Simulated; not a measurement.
# RbCl: thermal expansion from first principles

RbCl, cubic, space group Fm3̄m (No. 225); a = 6.698 Å. Computed with PBE phonons in the quasi-harmonic approximation.

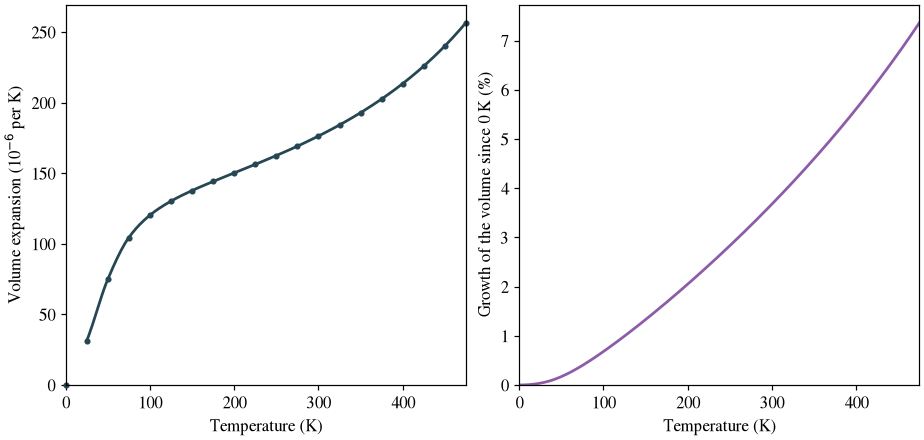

At 300 K the volume grows by 176.4 × 10⁻⁶ per kelvin, which is 58.8 × 10⁻⁶ for a length. From 0 to 475 K the volume grows by 7.37 % in all. The quasi-harmonic approximation behind this lets the phonons depend on the volume and on nothing else, which fails near melting.

Wall times in the study that this comes from, which may hold more runs than are used here (unnamed code, PBE, RbCl, 2 atoms, k-mesh 8×8×8), all on 4 threads of Intel Xeon Platinum 8488C (Sapphire Rapids), shared host:

| run | cutoff | q-mesh | wall time |
| --- | --- | --- | --- |
| cell relaxation | 420 eV | – | 2.1 s |
| DFPT phonons and thermal expansion | 487.2 eV | 4×4×4 | 13 min |
